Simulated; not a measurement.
# C4H10AlCl: a spread of methods and bases

Aim: run C4H10AlCl under a spread of inputs, and see what each costs and gives.

Computed with an electronic-structure code, Gaussian basis. Level: the settings change from run to run.

## (1) The molecule

The structure was relaxed beforehand with PBE0-D4 in a triple-zeta def2 set.

SMILES `C[CH2][Al]([Cl])[CH2]C`, 16 atoms, charge 0, spin multiplicity 1.

Atoms are counted from 1 here; the program's logs count them from 0.

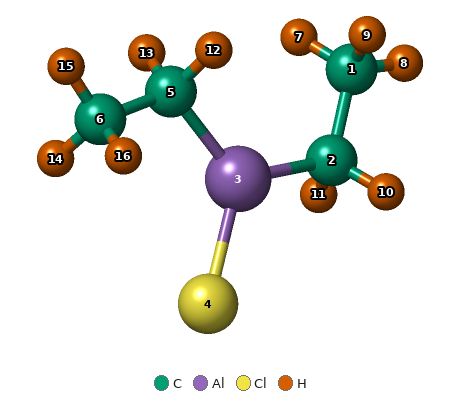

The geometry (carbon teal, aluminium purple, chlorine yellow, hydrogen orange); atoms are numbered from 1 in the order of the file.

## (2) wB97X-V/cc-pVTZ

in.yaml reads:

```yaml
crystal:
  periodic: [false, false, false]
  atoms:
    - {symbol: C, position_ang: [-0.064799, -2.528244, -0.006615]}
    - {symbol: C, position_ang: [-0.530701, -1.625563, 1.135665]}
    - {symbol: Al, position_ang: [-0.344951, 0.293333, 0.826019]}
    - {symbol: Cl, position_ang: [-0.975313, 1.582320, 2.380332]}
    - {symbol: C, position_ang: [0.372151, 1.106541, -0.798156]}
    - {symbol: C, position_ang: [0.430539, 2.631747, -0.843672]}
    - {symbol: H, position_ang: [-0.618187, -2.334125, -0.929574]}
    - {symbol: H, position_ang: [-0.195326, -3.588641, 0.228735]}
    - {symbol: H, position_ang: [0.993721, -2.378762, -0.236762]}
    - {symbol: H, position_ang: [0.008889, -1.866201, 2.060558]}
    - {symbol: H, position_ang: [-1.583239, -1.822330, 1.376467]}
    - {symbol: H, position_ang: [1.372120, 0.679506, -0.956716]}
    - {symbol: H, position_ang: [-0.219603, 0.719957, -1.639472]}
    - {symbol: H, position_ang: [-0.560881, 3.075786, -0.727341]}
    - {symbol: H, position_ang: [0.844872, 2.997247, -1.787953]}
    - {symbol: H, position_ang: [1.047807, 3.034732, -0.037316]}
basis:
  gaussian: {orbitals: cc-pVTZ}
hamiltonian: {xc: {name: wB97X-V}}
```

Started as:

```
$ dft run in.yaml --threads 4 --pin off --events-out ev --progress --plain --max-ram 11315MiB
```

The program printed:

```text
Functional definition: wB97X-V
  name "wB97X-V"
  cite "Mardirossian & Head-Gordon, Phys. Chem. Chem. Phys. 16, 9904 (2014) doi:10.1039/C3CP54374A"
  cite "Becke, J. Chem. Phys. 107, 8554 (1997) doi:10.1063/1.475007"
  cite "Vydrov & Van Voorhis, J. Chem. Phys. 133, 244103 (2010) doi:10.1063/1.3521275"
  parameter omega = 0.3/bohr
  parameter cx = 0.167
  parameter cx1 = 0.603
  parameter cx2 = 1.194
  parameter css0 = 0.556
  parameter css1 = -0.257
  parameter cos0 = 1.219
  parameter cos1 = -1.850
  parameter b = 6.0
  parameter c = 0.01
  exchange = spin_sum(e_x_unif_sr(omega)*poly(b97_u_x, 1 - cx, cx1, cx2)) + cx*exact_x_sr(omega) + exact_x_lr(omega)
  correlation = spin_sum(e_c_pw_same_spin*poly(b97_u_same, css0, css1))
      + integral(e_c_pw_opposite_spin*poly(b97_u_opposite, cos0, cos1)) + vv10(b, c)
1826 factors; their error is unknown
470 factors; integrals over basis functions are off by at most 1.2e-5 eV
mean field evaluation 1: about -23424.8063 eV, gradient 5.4e1 eV
mean field evaluation 2: about -23427.9273 eV, gradient 3.9e1 eV
mean field evaluation 4: about -23431.4067 eV, gradient 1.0e0 eV
mean field evaluation 8: about -23431.4604 eV, gradient 4.1e-1 eV
mean field evaluation 16: about -23431.4606 eV, gradient 3.1e-5 eV
mean field -23431.46059692 eV, -861.0902945223 hartree, gradient 3.1e-5 eV, S^2 0.000000; 0 other end points of the search recorded, 0 dependent functions left out
reference -23431.46059444 eV, -861.0902944312 hartree; 32, 32 occupied and 296, 296 virtual orbitals, 1826 factors
Total energy: -23431.46059444 eV, -861.0902944312 hartree
```

Run time: 15 s. Hardware: 4 threads of Arm Neoverse V1, shared host; peak memory 1.1 GiB.

## (3) B2GP-PLYP/def2-mTZVP

This run has atoms shaken by 0.15 Å, relativity set to scalar, high accuracy.

in.yaml reads:

```yaml
crystal:
  periodic: [false, false, false]
  atoms:
    - {symbol: C, position_ang: [-0.276937, -2.672678, 0.137280]}
    - {symbol: C, position_ang: [-0.248904, -1.687557, 1.126513]}
    - {symbol: Al, position_ang: [-0.320952, 0.219944, 0.744962]}
    - {symbol: Cl, position_ang: [-0.682516, 1.552211, 2.266584]}
    - {symbol: C, position_ang: [0.251527, 1.022539, -0.575344]}
    - {symbol: C, position_ang: [0.254308, 2.485948, -0.892500]}
    - {symbol: H, position_ang: [-0.572356, -2.269249, -0.936554]}
    - {symbol: H, position_ang: [-0.268141, -3.690340, 0.183960]}
    - {symbol: H, position_ang: [0.817001, -2.389137, -0.299579]}
    - {symbol: H, position_ang: [-0.055968, -2.158961, 2.363583]}
    - {symbol: H, position_ang: [-1.362290, -1.660924, 1.345668]}
    - {symbol: H, position_ang: [1.614858, 0.846755, -0.651943]}
    - {symbol: H, position_ang: [-0.125001, 0.682407, -1.665528]}
    - {symbol: H, position_ang: [-0.624275, 3.072246, -1.002050]}
    - {symbol: H, position_ang: [0.841640, 2.876463, -1.907052]}
    - {symbol: H, position_ang: [1.104967, 2.942394, 0.112862]}
basis:
  gaussian: {orbitals: def2-mTZVP}
hamiltonian: {xc: {name: B2GP-PLYP}, pseudopotentials: {relativity: scalar}}
accuracy: high
output: {forces: true}
```

Launched as before.

The program printed (excerpt; [...] marks lines left out):

```text
Functional definition: B2GP-PLYP
  name "B2GP-PLYP"
  cite "Karton, Tarnopolsky, Lamère, Schatz & Martin, J. Phys. Chem. A 112, 12868 (2008) doi:10.1021/jp801805p"
  cite "Becke, Phys. Rev. A 38, 3098 (1988) doi:10.1103/PhysRevA.38.3098"
  cite "Lee, Yang & Parr, Phys. Rev. B 37, 785 (1988) doi:10.1103/PhysRevB.37.785"
[...]
3282 factors; integrals over basis functions are off by at most 5.8e-8 eV
[...]
mean field -23448.55525372 eV, -861.7185115725 hartree, gradient 6.1e-8 eV, S^2 0.000000; 0 other end points of the search recorded, 0 dependent functions left out
14 core orbitals not correlated: weight in the atoms' cores, before any rotation towards them, 1.000 or more for the frozen orbitals, at most 0.000 for the correlated occupied ones
reference -23448.55528006 eV, -861.7185125407 hartree; 18, 18 occupied and 118, 118 virtual orbitals, 3282 factors
[...]
Atom 6 at    -0.572356    -2.269249    -0.936554 Å, force    -1.178942    -1.080644     2.201163 eV/Å
Atom 7 at    -0.268141    -3.690340     0.183960 Å, force    -0.710010    -2.522491     0.751410 eV/Å
Atom 8 at     0.817001    -2.389137    -0.299579 Å, force    -1.003942    -2.101662     0.679435 eV/Å
Atom 9 at    -0.055968    -2.158961     2.363583 Å, force     0.312108     1.627728    -3.822454 eV/Å
Atom 10 at    -1.362290    -1.660924     1.345668 Å, force    -0.117344     0.681101     0.607537 eV/Å
Atom 11 at     1.614858     0.846755    -0.651943 Å, force    -4.137583    -0.354327     0.343391 eV/Å
Atom 12 at    -0.125001     0.682407    -1.665528 Å, force     0.899432    -0.574134     2.338195 eV/Å
Atom 13 at    -0.624275     3.072246    -1.002050 Å, force    -1.119045     0.023795     0.869195 eV/Å
Atom 14 at     0.841640     2.876463    -1.907052 Å, force    -1.113536    -1.667826     2.537214 eV/Å
Atom 15 at     1.104967     2.942394     0.112862 Å, force    -3.085161    -0.434807    -3.165289 eV/Å
Dipole moment:    -0.092874    -0.247895    -0.511967 e Å
```

Run time: 31 s. Hardware: 4 threads of Arm Neoverse V1, shared host; peak memory 0.85 GiB.

Largest force 13.343 eV/Å, dipole 2.77 D.

## (4) revPBE0/STO-3G

Options: multiplicity 3, the search for lower states set to full.

in.yaml reads:

```yaml
crystal:
  periodic: [false, false, false]
  atoms:
    - {symbol: C, position_ang: [-0.064799, -2.528244, -0.006615]}
    - {symbol: C, position_ang: [-0.530701, -1.625563, 1.135665]}
    - {symbol: Al, position_ang: [-0.344951, 0.293333, 0.826019]}
    - {symbol: Cl, position_ang: [-0.975313, 1.582320, 2.380332]}
    - {symbol: C, position_ang: [0.372151, 1.106541, -0.798156]}
    - {symbol: C, position_ang: [0.430539, 2.631747, -0.843672]}
    - {symbol: H, position_ang: [-0.618187, -2.334125, -0.929574]}
    - {symbol: H, position_ang: [-0.195326, -3.588641, 0.228735]}
    - {symbol: H, position_ang: [0.993721, -2.378762, -0.236762]}
    - {symbol: H, position_ang: [0.008889, -1.866201, 2.060558]}
    - {symbol: H, position_ang: [-1.583239, -1.822330, 1.376467]}
    - {symbol: H, position_ang: [1.372120, 0.679506, -0.956716]}
    - {symbol: H, position_ang: [-0.219603, 0.719957, -1.639472]}
    - {symbol: H, position_ang: [-0.560881, 3.075786, -0.727341]}
    - {symbol: H, position_ang: [0.844872, 2.997247, -1.787953]}
    - {symbol: H, position_ang: [1.047807, 3.034732, -0.037316]}
basis:
  gaussian: {orbitals: STO-3G}
magnetization: {spin_polarized: true, initial_magnetization: 2}
hamiltonian: {xc: {name: revPBE0}}
scf: {lower_state_search: full}
```

Launched as before.

The program printed (excerpt; [...] marks lines left out):

```text
Functional definition: revPBE0
  name "revPBE0"
  cite "Zhang & Yang, Phys. Rev. Lett. 80, 890 (1998) doi:10.1103/PhysRevLett.80.890"
  cite "Adamo & Barone, J. Chem. Phys. 110, 6158 (1999) doi:10.1063/1.478522"
  cite "Perdew, Burke & Ernzerhof, Phys. Rev. Lett. 77, 3865 (1996) doi:10.1103/PhysRevLett.77.3865"
[...]
611 factors; integrals over basis functions are off by at most 7.5e-5 eV
[...]
mean field -23156.80619360 eV, -850.9969313677 hartree, gradient 1.6e-5 eV, S^2 2.002438; 6 other end points of the search recorded, 0 dependent functions left out
reference -23156.80622240 eV, -850.9969324261 hartree; 33, 31 occupied and 15, 17 virtual orbitals, 611 factors
Total energy: -23156.80622240 eV, -850.9969324261 hartree
```

Wall time 3.4 s (4 threads of Arm Neoverse V1, shared host).

⟨S²⟩ 2.002.

## (5) LC-wPBE/def2-TZVPP

This run has atoms shaken by 0.08 Å, high accuracy.

in.yaml reads:

```yaml
crystal:
  periodic: [false, false, false]
  atoms:
    - {symbol: C, position_ang: [0.007045, -2.596962, -0.019228]}
    - {symbol: C, position_ang: [-0.593686, -1.517576, 1.112896]}
    - {symbol: Al, position_ang: [-0.275663, 0.279134, 0.907712]}
    - {symbol: Cl, position_ang: [-0.893759, 1.626961, 2.354275]}
    - {symbol: C, position_ang: [0.531837, 1.114831, -0.846804]}
    - {symbol: C, position_ang: [0.426890, 2.514195, -0.922869]}
    - {symbol: H, position_ang: [-0.543147, -2.198574, -0.972900]}
    - {symbol: H, position_ang: [-0.210678, -3.636400, 0.224860]}
    - {symbol: H, position_ang: [0.888014, -2.252497, -0.305610]}
    - {symbol: H, position_ang: [0.017548, -1.947538, 2.072193]}
    - {symbol: H, position_ang: [-1.607158, -1.801112, 1.415300]}
    - {symbol: H, position_ang: [1.348893, 0.760296, -0.893793]}
    - {symbol: H, position_ang: [-0.258125, 0.694626, -1.647923]}
    - {symbol: H, position_ang: [-0.604186, 3.197304, -0.654222]}
    - {symbol: H, position_ang: [0.809294, 3.003285, -1.858671]}
    - {symbol: H, position_ang: [0.949433, 3.012520, 0.050034]}
basis:
  gaussian: {orbitals: def2-TZVPP}
hamiltonian: {xc: {name: LC-wPBE}}
accuracy: high
output: {forces: true}
```

Launched as before.

The program printed (excerpt; [...] marks lines left out):

```text
Functional definition: LC-wPBE
  name "LC-wPBE"
  cite "Vydrov & Scuseria, J. Chem. Phys. 125, 234109 (2006) doi:10.1063/1.2409292"
  cite "Heyd & Scuseria, J. Chem. Phys. 120, 7274 (2004) doi:10.1063/1.1668634"
  cite "Ernzerhof & Perdew, J. Chem. Phys. 109, 3313 (1998) doi:10.1063/1.476928"
  cite "Perdew, Burke & Ernzerhof, Phys. Rev. Lett. 77, 3865 (1996) doi:10.1103/PhysRevLett.77.3865"
  parent pbe
[...]
6212 factors; integrals over basis functions are off by at most 1.8e-7 eV
1069 factors; integrals over basis functions are off by at most 2.2e-9 eV
[...]
mean field -23423.49369040 eV, -860.7975161080 hartree, gradient 3.1e-8 eV, S^2 0.000000; 0 other end points of the search recorded, 0 dependent functions left out
[...]
reference -23423.49369040 eV, -860.7975161080 hartree; 32, 32 occupied and 316, 316 virtual orbitals, 6212 factors
[...]
Atom 6 at    -0.543147    -2.198574    -0.972900 Å, force     0.351526    -1.657469     1.404965 eV/Å
Atom 7 at    -0.210678    -3.636400     0.224860 Å, force     0.481931     0.273820    -0.220911 eV/Å
Atom 8 at     0.888014    -2.252497    -0.305610 Å, force     4.799938     0.462431    -0.490491 eV/Å
Atom 9 at     0.017548    -1.947538     2.072193 Å, force    -1.362120     1.551949    -1.743412 eV/Å
Atom 10 at    -1.607158    -1.801112     1.415300 Å, force    -0.022083     0.139123    -0.342338 eV/Å
Atom 11 at     1.348893     0.760296    -0.893793 Å, force    11.144030    -4.685892    -1.471975 eV/Å
Atom 12 at    -0.258125     0.694626    -1.647923 Å, force     2.159921     0.176764     1.450904 eV/Å
Atom 13 at    -0.604186     3.197304    -0.654222 Å, force     2.109045    -2.812061    -1.168589 eV/Å
Atom 14 at     0.809294     3.003285    -1.858671 Å, force    -0.115775    -0.411677     0.895651 eV/Å
Atom 15 at     0.949433     3.012520     0.050034 Å, force    -0.301493    -0.930538    -2.525713 eV/Å
Dipole moment:     0.114216    -0.406719    -0.143028 e Å
```

Wall time 54 s (4 threads of Arm Neoverse V1, shared host); peak memory 4.2 GiB.

Largest force 14.725 eV/Å, dipole 2.14 D.

(Continued in part 2 of 2.)
